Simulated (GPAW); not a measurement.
Input file:

```
import numpy as np
from ase import Atoms
from ase.dft.bandgap import bandgap
from ase.io import write
from ase.units import Bohr
from gpaw import GPAW, PW
from gpaw.elf import elf_from_dft_calculation

atoms = Atoms(['Zr', 'Hf', 'Zr', 'Hf', 'Zr'],
              cell=[[3.2188335234, 0, 0.0],
                    [-1.6094167617, 2.7875916018, 0.0],
                    [0.0, 0.0, 25.2001790372]],
              scaled_positions=[[0.0, 0.0, 0.2976169332],
                                [0.33333333, 0.66666666, 0.3988084666],
                                [0.0, 0.0, 0.5],
                                [0.33333333, 0.66666666, 0.6011915334],
                                [0.0, 0.0, 0.7023830668]],
              pbc=True)
atoms.pbc = (True, True, False)

calc = GPAW(mode=PW(450),
            xc='PBE',
            kpts={'size': (10, 10, 1), 'gamma': True},
            occupations={'name': 'fermi-dirac', 'width': 0.05},
            nbands=54,
            convergence={'density': 1e-05, 'energy': 1e-05},
            maxiter=150,
            poissonsolver={'dipolelayer': 'xy'},
            txt='gpaw.txt')
atoms.calc = calc
energy = atoms.get_potential_energy()
forces = atoms.get_forces()
calc.write('gs.gpw')
write('result.traj', atoms)
print(f'Energy: {energy:.6f} eV')
print('Forces (eV/A):')
print(forces.round(4))
print('Fermi level:', round(calc.get_fermi_level(), 4), 'eV')
print(f'Gap: {bandgap(calc)[0]:.4f} eV, direct: {bandgap(calc, direct=True)[0]:.4f} eV')

v = calc.get_electrostatic_potential().mean(axis=(0, 1))
z = np.arange(len(v)) * atoms.cell[2, 2] / len(v)
ef = calc.get_fermi_level()
np.savetxt('planar.dat', np.c_[z, v], fmt='%.4f')
below, above = np.interp([1.5, atoms.cell[2, 2] - 1.5], z, v) - ef
print(f'Work functions: bottom {below:.4f} eV, top {above:.4f} eV')
print('Dipole moment:', *calc.get_dipole_moment().round(5), 'e A')

# fields on the real-space grid
write('density.cube', atoms, data=calc.get_pseudo_density() * Bohr**3)
write('potential.cube', atoms, data=calc.get_electrostatic_potential())
write('elf.cube', atoms, data=elf_from_dft_calculation(calc).data)
```

Run with:

```sh
OMP_NUM_THREADS=1 python run.py
```

Not relaxed (largest force 0.7 eV/Å).

Computed with GPAW Kohn-Sham DFT of a periodic cell, PBE, GPAW PAW data sets (gpaw-data 1.2.1) (GPAW).

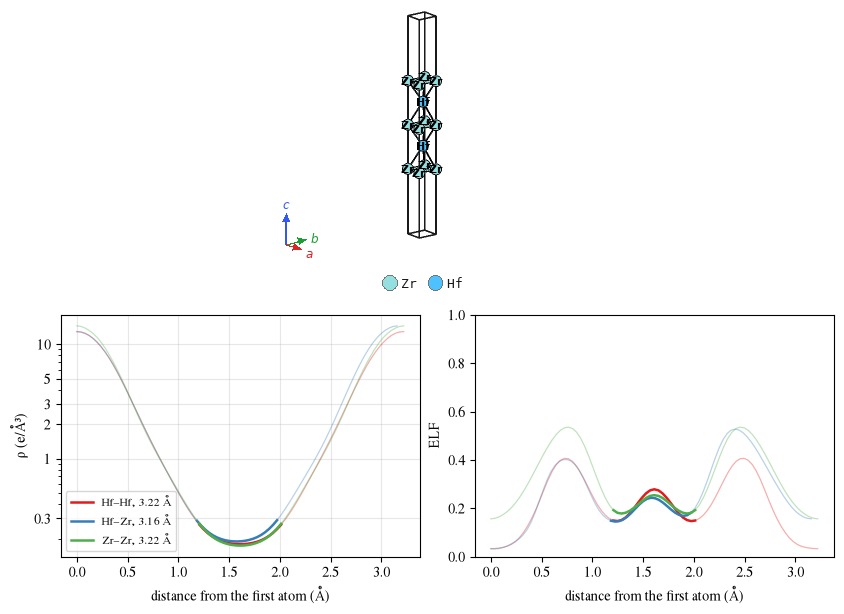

Hf₂Zr₃ (slab). Valence pseudo-density and electron localisation function along straight lines between neighbouring atoms. Thin, pale parts lie inside the atomic spheres. The structure is drawn too.

In a PAW calculation such maps are meaningful between the atoms, not at the nuclei.

> What can be read from the curves?

Hf–Hf (3.22 Å): the density is about 0.18 e/Å³ at the midpoint; the ELF is about 0.30 at the midpoint; no shared electron pair shows on this line.
Hf–Zr (3.16 Å): the density is about 0.19 e/Å³ at the midpoint; the ELF is about 0.25 at the midpoint; no shared electron pair shows on this line.
Zr–Zr (3.22 Å): the density is about 0.17 e/Å³ at the midpoint; the ELF is about 0.25 at the midpoint (no shared electron pair shows on this line).

A run of the PBE single point behind this (5 atoms in its input) needed 87 s of wall time on one thread of Arm Neoverse V1. The host was shared with other jobs.
